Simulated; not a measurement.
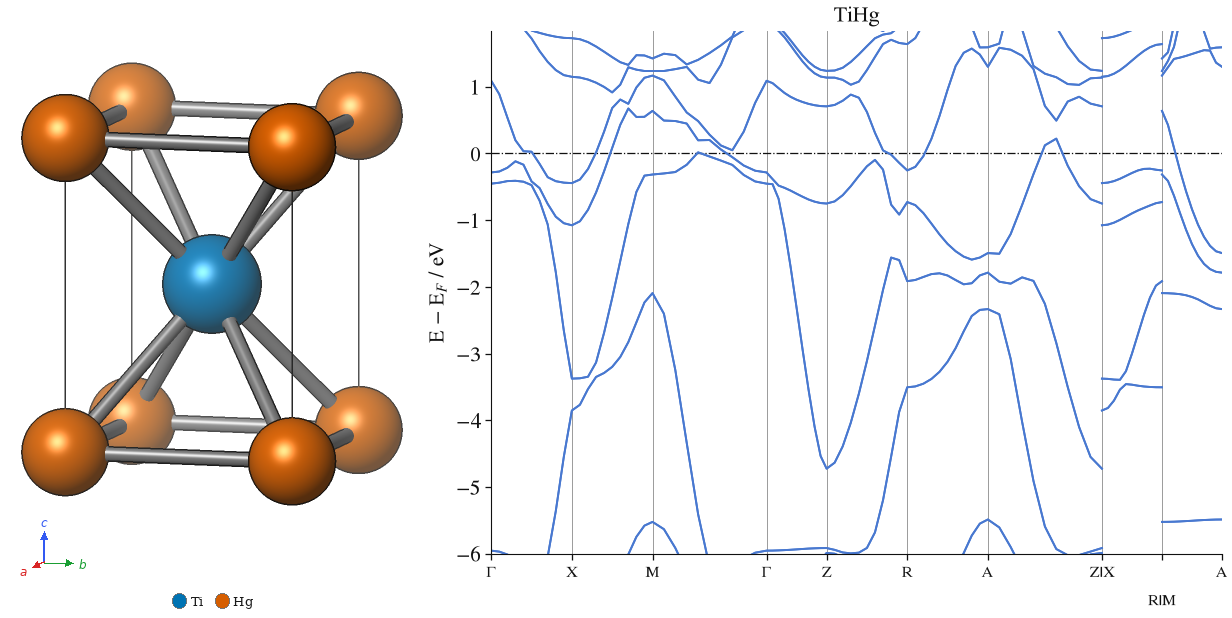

What does this figure show?

Band structure of TiHg, space group P4/mmm, 2 atoms in the cell, TiHg type, beside the structure. Computed with an electronic-structure code: DFT PBEsol, spin-orbit coupling, plane waves, PAW, 8×8×6 k mesh, 420 eV cutoff. Energies are counted from the Fermi level.

A metal: bands cross the Fermi level along this path. The last band that the electron count would fill rises to 0.67 eV above the Fermi level between X and M, leaving holes there, and the next band dips to 0.45 eV below it at X, holding electrons: an overlap of 1.12 eV. Bands cross the Fermi level on Γ–X, X–M, M–Γ, Z–R, R–A, A–Z and M–A, and not on Γ–Z and X–R. At R the nearest levels lie 0.26 eV below and 1.64 eV above the Fermi level.

Timing: the PBEsol single point with spin-orbit coupling behind this (2 atoms in its input) needed 36 s on 4 threads of Arm Neoverse V1, with a peak memory of 0.87 GiB. The host was shared, so the time is rough. The program was a development build.
